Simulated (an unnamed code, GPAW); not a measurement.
**SiSe2 (model structure) sheet: optical absorption**

Wanted: the polarisability per area and the absorbance of a SiSe2 (model structure) sheet. The cell was made here by substitution or stacking, whether or not such a phase is known. The cell is first relaxed with the unnamed code.

Method: DFT, PBE, plane-wave PAW (GPAW data sets), scalar-relativistic, RPA, optical limit, in GPAW 26.7.0.

### 1. The structure

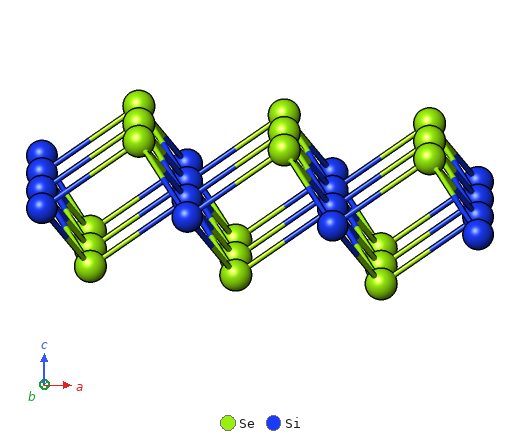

The cell as given, nearly edge on (selenium green, silicon blue). 3×3×1 cells are drawn. Some periodic images of atoms are drawn too.

The cell holds 3 atoms: 2 Se and 1 Si. Cell: a = 3.558 Å, b = 3.558 Å, c = 29.505 Å, α = 90.0°, β = 90.0°, γ = 120.0°. All Sn replaced by Si in a single layer of SnSe2. Vacuum lies along c. The height across the vacuum is the one that the program set for its solve, not the one typed.

### 2. Relaxation

The structure was built or cut out here, so it is relaxed before any spectrum is computed.

This step: DFT, PBE, plane-wave PAW, default files, scalar-relativistic, relaxation (unnamed code).

input.yaml reads:

```yaml
crystal:
  lattice:
    - [3.55760369, 0.0, 0.0]
    - [-1.77880185, 3.08097517, 0.0]
    - [0.0, 0.0, 19.055728]
  atoms:
    - { symbol: Se, position: [0.33333333, 0.66666667, 0.42515242] }
    - { symbol: Se, position: [0.66666667, 0.33333333, 0.57484758] }
    - { symbol: Si, position: [0.0, 0.0, 0.5] }
  periodic: [true, true, false]
kpoints:
  mp_grid: { grid: [7, 7, 1] }
scf:
  occupations: { method: fermi_dirac, width: 0.05 }
hamiltonian:
  xc: pbe
output:
  forces: true
  stress: true
relax:
  f_tol: 0.02
  max_steps: 50
  cell: {}
```

Command:

```bash
dft run input.yaml --threads 1 --pin off --max-ram 4096MiB --backend cpu --events-out ev --progress --plain --runs-dir out
```

Numbers of over 12 decimals in the logs are rounded to 6 here.

The program printed:

```text
Warning: crystal.periodic: the lattice vector that does not repeat stood 0.000° off the slab's normal, 19.056 Å along it as the deck builds it. The run solves the slab on a vector along the normal, 29.505 Å long, with every atom where it was (on the deck's vector they left 16.20 Å outside them, and the widest stretch free of ions among them is 1.43 Å). A fractional position that the run reports is one of the run's ce [...]
crystal.periodic: the lattice vector that does not repeat stood 0.000° off the slab's normal, 19.056 Å along it as the deck builds it. The run solves the slab on a vector along the normal, 29.505 Å long, with every atom where it was (on the deck's vector they left 16.20 Å outside them, and the widest stretch free of ions among them is 1.43 Å). A fractional position that the run reports is one of the run's cell, which [...]
Engine: dft, aarch64-unknown-linux-gnu
Pseudopotentials: kind: paw
Pseudopotential: Se, paw, valence charge 16, recommended cutoff 420 eV (normal), Se.paw
Pseudopotential: Si, paw, valence charge 4, recommended cutoff 420 eV (normal), Si.paw
Functional definition: PBE
  parameter kappa = 0.804
  parameter beta = 0.066725
  exchange = pbe_x(kappa = kappa, mu = beta*pi^2/3)
  correlation = pbe_c(beta = beta)
Crystal: 3 atoms, lattice volume = 323.402 Å³
Basis set: ecut = 420 eV, 6273 PW (Γ), exchange–correlation on 48×48×400 points (8 copies of the dense FFT grid, shifted against one another)
Bands: 22, of which v1, the nominal top of the filled ones, is band 18 counted from 1 (17 counted from 0)
Symmetry: 12 space group operations
Space group: P-3m1 (ITA 164), of the structure as read, at distance tolerance 6.9e-5 Å
k-points: 8 of 49
Non-local potential: Se, projectors of the file, l = 0: 2, l = 1: 2, l = 2: 3, l = 3: 1
Non-local potential: Si, projectors of the file, l = 0: 2, l = 1: 2, l = 2: 2
PAW form: soft (Blöchl's): semilocal exchange-correlation on the pseudo side does not see the compensation charge
PAW one-centre angular grid: Se, 590 points (default); XC on 64 Gauss nodes
PAW one-centre angular grid: Si, 110 points (default); XC on 64 Gauss nodes
Initial density: superposition of atomic densities (neutral atoms: chi_scale 0, normalization atom), corrected by the library's trained network
Initial wavefunctions: pseudopotential atomic-orbital guess
Functional: x = pbe(κ = 0.804, μ = 0.219515), c = pbe(β = 0.066725)
SCF iter   1: F=—  HF=-11574.943958 eV  |F-HF|=—  |Δ(HF+E_count)|=         —  Δρ=8.87e-4  dr2=5.23e-3  ethr=1.77e-3  ⟨swp⟩=12.1  Hψ=1224  notcnv=0
preconditioner: auto → none  [insulator: Δε(μ)=0.674 eV  Ē_g=9.862 eV  σ=0.050 eV  W_gap=1.00  n_scr=16 (ndim 8)  ℏωp=8.3 eV  f_vac=0.773  D(μ)=0.01/eV (n_scr^D=0)  ε∞_Penn≈1.7]
SCF iter   2: F=—  HF=-11574.941862 eV  |F-HF|=—  |Δ(HF+E_count)|=   2.10e-3  Δρ=5.63e-4  dr2=2.67e-3  ethr=1.45e-5  ⟨swp⟩=3.9  Hψ=422  notcnv=0
SCF iter   3: F=—  HF=-11574.941708 eV  |F-HF|=—  |Δ(HF+E_count)|=   1.54e-4  Δρ=2.95e-4  dr2=3.26e-4  ethr=7.41e-6  ⟨swp⟩=2.8  Hψ=278  notcnv=0
SCF iter   4: F=—  HF=-11574.942102 eV  |F-HF|=—  |Δ(HF+E_count)|=   3.94e-4  Δρ=1.14e-4  dr2=3.12e-5  ethr=9.04e-7  ⟨swp⟩=3.0  Hψ=284  notcnv=0
SCF iter   5: F=—  HF=-11574.942139 eV  |F-HF|=—  |Δ(HF+E_count)|=   3.64e-5  Δρ=3.13e-5  dr2=1.95e-6  ethr=8.66e-8  ⟨swp⟩=3.4  Hψ=288  notcnv=0
SCF iter   6: F=—  HF=-11574.942145 eV  |F-HF|=—  |Δ(HF+E_count)|=   5.80e-6  Δρ=4.51e-6  dr2=1.21e-7  ethr=5.41e-9  ⟨swp⟩=3.1  Hψ=318  notcnv=0
SCF iter   7: F=-11574.942145 eV  HF=-11574.942145 eV  |F-HF|=2.19e-9  |Δ(HF+E_count)|=   3.61e-8  Δρ=1.53e-6  dr2=1.09e-8  ethr=2.78e-10  ⟨swp⟩=6.5  Hψ=762  notcnv=0
SCF 1 converged in 7 iterations: F = -11574.942145 eV  dr2 = 1.09e-8
  greatest PAW one-centre occupation: 1.000 electrons in one spin orbital (limit 2), on the Se atom at site 1 (counted from 0), in its partial waves of l = 2
relax step   1: F+E_penalty+E_count = -11574.94214466 eV  Δ(F+E_penalty+E_count) = +0.000e0 eV  max|allowed force component| = 1.087e-2 eV/Å  Δτ_max = 0.0000 Å  P = -1.468 N/m  Ω = 323.402 Å³  fix = [c, alpha, beta]  reactions: c -0.000 N/m  (7 SCF iters, dr2 threshold 1.00e-7 eV, accepted)
Crystal: 3 atoms, lattice volume = 313.862 Å³
Basis set: ecut = 420 eV, 6141 PW (Γ), exchange–correlation on 48×48×400 points (8 copies of the dense FFT grid, shifted against one another)
Initial density: handed on by an earlier stage of this run
Initial wavefunctions: those handed on with the density
iter 1 solved again at ethr=1.24e-5 eV; its pass at ethr=3.10e-3 eV (dr2=4.46e-3 eV) is discarded
SCF iter   1: F=—  HF=-11574.951899 eV  |F-HF|=—  |Δ(HF+E_count)|=         —  Δρ=9.77e-4  dr2=5.04e-3  ethr=1.24e-5  ⟨swp⟩=3.0  Hψ=1298  notcnv=0
preconditioner: auto → none  [insulator: Δε(μ)=0.556 eV  Ē_g=9.932 eV  σ=0.050 eV  W_gap=0.99  n_scr=16 (ndim 8)  ℏωp=8.4 eV  f_vac=0.769  D(μ)=0.04/eV (n_scr^D=0)  ε∞_Penn≈1.7]
SCF iter   2: F=—  HF=-11574.950553 eV  |F-HF|=—  |Δ(HF+E_count)|=   1.35e-3  Δρ=5.09e-4  dr2=1.78e-3  ethr=1.24e-5  ⟨swp⟩=3.0  Hψ=305  notcnv=0
SCF iter   3: F=—  HF=-11574.950308 eV  |F-HF|=—  |Δ(HF+E_count)|=   2.45e-4  Δρ=2.54e-4  dr2=6.59e-4  ethr=4.94e-6  ⟨swp⟩=3.0  Hψ=283  notcnv=0
SCF iter   4: F=—  HF=-11574.950162 eV  |F-HF|=—  |Δ(HF+E_count)|=   1.46e-4  Δρ=7.70e-5  dr2=1.03e-5  ethr=1.83e-6  ⟨swp⟩=3.0  Hψ=260  notcnv=0
SCF iter   5: F=—  HF=-11574.950149 eV  |F-HF|=—  |Δ(HF+E_count)|=   1.28e-5  Δρ=2.37e-5  dr2=2.03e-6  ethr=2.87e-8  ⟨swp⟩=3.2  Hψ=306  notcnv=0
SCF iter   6: F=-11574.950149 eV  HF=-11574.950149 eV  |F-HF|=1.19e-8  |Δ(HF+E_count)|=   5.78e-8  Δρ=2.82e-6  dr2=1.07e-8  ethr=8.33e-10  ⟨swp⟩=4.8  Hψ=969  notcnv=0
SCF 2 converged in 6 iterations: F = -11574.950149 eV  dr2 = 1.07e-8
relax step   2: F+E_penalty+E_count = -11574.95014916 eV  Δ(F+E_penalty+E_count) = -8.005e-3 eV  max|allowed force component| = 2.705e-1 eV/Å  Δτ_max = 0.0311 Å  P = -0.113 N/m  Ω = 313.862 Å³  energy of the carried Pulay correction = +1.458e-4 eV  fix = [c, alpha, beta]  reactions: c -0.000 N/m  (6 SCF iters, dr2 threshold 3.00e-7 eV, accepted)
Crystal: 3 atoms, lattice volume = 308.798 Å³
Basis set: ecut = 420 eV, 6009 PW (Γ), exchange–correlation on 48×48×400 points (8 copies of the dense FFT grid, shifted against one another)
iter 1 solved again at ethr=2.39e-5 eV; its pass at ethr=3.10e-3 eV (dr2=8.60e-3 eV) is discarded
SCF iter   1: F=—  HF=-11574.927784 eV  |F-HF|=—  |Δ(HF+E_count)|=         —  Δρ=1.72e-3  dr2=1.01e-2  ethr=2.39e-5  ⟨swp⟩=3.4  Hψ=1294  notcnv=0
preconditioner: auto → none  [insulator: Δε(μ)=0.672 eV  Ē_g=10.214 eV  σ=0.050 eV  W_gap=1.00  n_scr=16 (ndim 8)  ℏωp=8.5 eV  f_vac=0.773  D(μ)=0.01/eV (n_scr^D=0)  ε∞_Penn≈1.7]
SCF iter   2: F=—  HF=-11574.925845 eV  |F-HF|=—  |Δ(HF+E_count)|=   1.94e-3  Δρ=7.28e-4  dr2=3.19e-3  ethr=2.39e-5  ⟨swp⟩=2.2  Hψ=263  notcnv=0
SCF iter   3: F=—  HF=-11574.925469 eV  |F-HF|=—  |Δ(HF+E_count)|=   3.77e-4  Δρ=4.50e-4  dr2=1.28e-3  ethr=8.86e-6  ⟨swp⟩=3.5  Hψ=313  notcnv=0
SCF iter   4: F=—  HF=-11574.925253 eV  |F-HF|=—  |Δ(HF+E_count)|=   2.15e-4  Δρ=1.07e-4  dr2=1.91e-5  ethr=3.56e-6  ⟨swp⟩=2.2  Hψ=244  notcnv=0
SCF iter   5: F=—  HF=-11574.925200 eV  |F-HF|=—  |Δ(HF+E_count)|=   5.38e-5  Δρ=1.63e-5  dr2=2.03e-6  ethr=5.30e-8  ⟨swp⟩=4.2  Hψ=401  notcnv=0
SCF iter   6: F=-11574.925199 eV  HF=-11574.925199 eV  |F-HF|=1.96e-9  |Δ(HF+E_count)|=   3.57e-7  Δρ=2.78e-6  dr2=2.12e-8  ethr=8.33e-10  ⟨swp⟩=7.8  Hψ=776  notcnv=0
SCF 3 converged in 6 iterations: F = -11574.925199 eV  dr2 = 2.12e-8
relax step   3: F+E_penalty+E_count = -11574.92519930 eV  Δ(F+E_penalty+E_count) = +2.495e-2 eV  max|allowed force component| = 5.774e-1 eV/Å  Δτ_max = 0.0566 Å  P = +1.844 N/m  Ω = 308.798 Å³  energy of the carried Pulay correction = +2.249e-4 eV  fix = [c, alpha, beta]  (6 SCF iters, dr2 threshold 3.00e-7 eV, rejected (line search))
[...]
relax step   4: F+E_penalty+E_count = -11574.95593473 eV  Δ(F+E_penalty+E_count) = -5.786e-3 eV  max|allowed force component| = 7.625e-3 eV/Å  Δτ_max = 0.0217 Å  P = -0.064 N/m  Ω = 315.064 Å³  energy of the carried Pulay correction = +1.272e-4 eV  fix = [c, alpha, beta]  reactions: c -0.000 N/m  (9 SCF iters, accepted)
[...]
relax step   5: F+E_penalty+E_count = -11574.95596227 eV  Δ(F+E_penalty+E_count) = -2.754e-5 eV  max|allowed force component| = 3.549e-4 eV/Å  Δτ_max = 0.0003 Å  P = +0.000 N/m  Ω = 314.756 Å³  energy of the carried Pulay correction = +1.319e-4 eV  fix = [c, alpha, beta]  reactions: c +0.000 N/m  (5 SCF iters, dr2 threshold 6.28e-9 eV, accepted)
Initial wavefunctions: pseudopotential atomic-orbital guess (no wavefunctions were taken with the density)
iter 1 solved again at ethr=5.18e-7 eV; its pass at ethr=3.10e-3 eV (dr2=1.86e-4 eV) is discarded
SCF iter   1: F=—  HF=-11574.955874 eV  |F-HF|=—  |Δ(HF+E_count)|=         —  Δρ=6.12e-6  dr2=2.52e-8  ethr=5.18e-7  ⟨swp⟩=5.4  Hψ=1845  notcnv=0
eigensolver tolerance schedule: the retry pair's looser diagonalisation over-reported the residual by 7388.13 of it (diagonalisation noise at an unbounded share of the residual, at the tolerance the schedule requests for it); recorded, not acted on — ethr = c·dr2/N_el stays at c = 1.0e-1
SCF iter   2: F=—  HF=-11574.955839 eV  |F-HF|=—  |Δ(HF+E_count)|=   3.46e-5  Δρ=3.46e-6  dr2=3.44e-8  ethr=7.01e-11  ⟨swp⟩=5.2  Hψ=580  notcnv=0
SCF iter   3: F=—  HF=-11574.955839 eV  |F-HF|=—  |Δ(HF+E_count)|=   1.87e-8  Δρ=2.14e-6  dr2=3.03e-8  ethr=7.01e-11  ⟨swp⟩=3.6  Hψ=320  notcnv=0
SCF iter   4: F=—  HF=-11574.955839 eV  |F-HF|=—  |Δ(HF+E_count)|=   2.90e-9  Δρ=9.07e-7  dr2=4.91e-10  ethr=7.01e-11  ⟨swp⟩=2.1  Hψ=225  notcnv=0
SCF iter   5: F=—  HF=-11574.955839 eV  |F-HF|=—  |Δ(HF+E_count)|=   1.94e-9  Δρ=8.67e-8  dr2=1.55e-11  ethr=1.00e-12  ⟨swp⟩=8.4  Hψ=1240  notcnv=0
SCF iter   6: F=-11574.955839 eV  HF=-11574.955839 eV  |F-HF|=3.64e-12  |Δ(HF+E_count)|=  1.64e-11  Δρ=3.10e-8  dr2=4.34e-12  ethr=1.00e-12  ⟨swp⟩=6.9  Hψ=840  notcnv=0
SCF 6 converged in 6 iterations: F = -11574.955839 eV  dr2 = 4.34e-12
relax step   6: F+E_penalty+E_count = -11574.95583936 eV  Δ(F+E_penalty+E_count) = +1.229e-4 eV  max|allowed force component| = 3.746e-4 eV/Å  Δτ_max = 0.0000 Å  P = -0.000 N/m  Ω = 314.756 Å³  fix = [c, alpha, beta]  reactions: c -0.000 N/m  stress off target by 4.12e-4 N/m on what of the cell is left free  SCF on the basis re-selected at this cell (its energy is not comparable with the rows above)  (6 SCF iters)
basis re-selected at this cell: Δ(F+E_penalty+E_count) = +1.229e-4 eV, ΔP = -0.001 N/m vs the last step (what re-selecting the basis moved, of the pressure what is left beyond the Pulay correction that the steps carried, after the strain that the cell walked since its last selection, with what the two solves' SCF thresholds leave and, on support functions, any second-order correction that the steps lacked; it is no m [...]
SCF converged after 6 iterations
Free energy (F): -11574.955839 eV
Harris-Foulkes:  -11574.955839 eV  (|F-HF|=3.64e-12)
Internal energy: -11574.955458 eV  (E = F + TS)
E sigma→0 (E₀):  -11574.955649 eV
Entropy (-TS):   -0.000382 eV (-0.127 meV/atom)
Fermi energy:    -5.350680 eV
--- Per-component energies (eV) ---
  E_band       = -1233.868463
  E_kinetic    = 279.883190
  E_local      = -67842.482243  (includes V_loc(G=0)·N_el)
  E_nonlocal   = -1167.929673
  E_hartree    = 33652.562635
  E_xc         = -264.391298
  E_vxc        = -244.260501  (∫ρ·V_xc dr)
  E_paw        = -4334.903788  (= ΣΔE_a)
  E_vpaw       = 435.796913  (= ΣTr[D̂ρ^β])
  E_aug_tail   = -0.001209  (compensation charges beyond the density's cutoff)
  E_ewald      = 28102.306927
  E_smearing   = -0.000382  (= −TS)
  E_closure    = -0.000000  (closes the sum)
  Σ components = -11574.955839   (vs F -11574.955839, Δ=0.00e0)
--- Forces (eV/Å), atoms counted from 1 ---
  atom   1  Se     0.00000000    -0.00000000    -0.00037462
  atom   2  Se    -0.00000000     0.00000000     0.00037462
  atom   3  Si     0.00000000     0.00000000     0.00000000
  max |Σ_I F_I| component: 4.63e-18 eV/Å
--- 2D stress c σ (N/m, compression-positive) ---
       -0.000412      -0.000000       0.000000
       -0.000000      -0.000412      -0.000000
        0.000000      -0.000000      -0.000000
  P = ½ c Tr σ = -0.0004 N/m
--- Relaxed structure (5 steps of the walk, 4 accepted, 1 SCFs on fresh bases) ---
  F+E_penalty+E_count = -11574.95583936 eV   max|allowed force component| = 3.746e-4 eV/Å   (the final SCF, on the basis selected at the relaxed cell)
  cell:  # Å, volume = 314.7560 Å³
    - [3.509726, 2.847901624213182e-9, 0]
    - [-1.754863, 3.039511, 0]
    - [0, 0, 29.505101]
  atoms:
    - { symbol: Se, position: [0.333333, 0.666667, 0.274273] }
    - { symbol: Se, position: [0.666667, 0.333333, 0.371573] }
    - { symbol: Si, position: [0, 0, 0.322923] }
```

Wall time 17 s (1 thread of Arm Neoverse V2, shared host); peak memory 0.46 GiB.

With the open boundary the program solves in a cell lengthened to 29.5 Å along the normal; volumes below are of that cell.

The steps of the relaxation:

| step | energy less that of the first step (eV) | largest force component (eV/Å) | volume (Å³) |
| --- | --- | --- | --- |
| 1 | 0.0000 | 0.0109 | 323.40 |
| 2 | -0.0080 | 0.2705 | 313.86 |
| 3 | 0.0169 | 0.5774 | 308.80 |
| 4 | -0.0138 | 0.0076 | 315.06 |
| 5 | -0.0138 | 0.0004 | 314.76 |
| 6* | -0.0137 | 0.0004 | 314.76 |

Relaxation steps marked * repeat the geometry before them on a plane-wave basis chosen anew for their cell, so energy and pressure can jump there. Relaxation step 3 was tried and not accepted.

The run keeps the 12 symmetry operations that it works with, so distortions that break them were not tested.

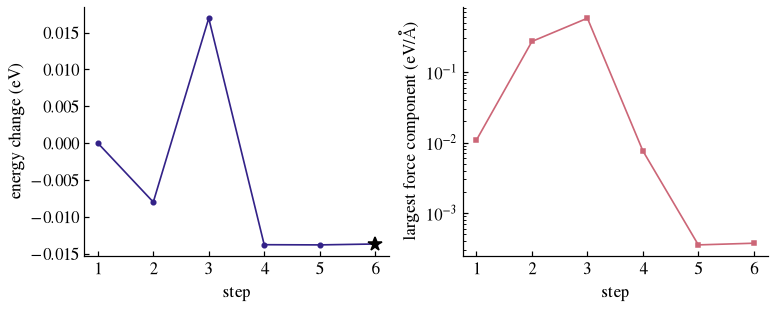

Energy and largest force along the relaxation. Stars mark steps on a basis chosen anew.

| cell as run | before | after | change |
| --- | --- | --- | --- |
| a (Å) | 3.558 | 3.510 | -1.3 % |
| b (Å) | 3.558 | 3.510 | -1.3 % |

Final coordinates:

```xyz
3
Lattice="3.5097 0.0000 0.0000 -1.7549 3.0395 0.0000 0.0000 0.0000 29.5051" Properties=species:S:1:pos:R:3
Se    0.0000    2.0263    8.0924
Se    1.7549    1.0132   10.9633
Si    0.0000    0.0000    9.5279
```

The relaxation ends with a largest force component of 3.8e-4 eV/Å.

(Continued in part 2 of 2.)

[Machine, clock and banner lines and Python warnings are left out of the logs.]

[Logs are printed without paths, hosts, clocks, repeated set-up lines and the standing remarks that a program may print on its own settings, such as how far it seeks lower states.]

[Hosts, paths, dates, database ids (printed as entryN), source tags and the programs' standing remarks are cut or masked in the printed files.]
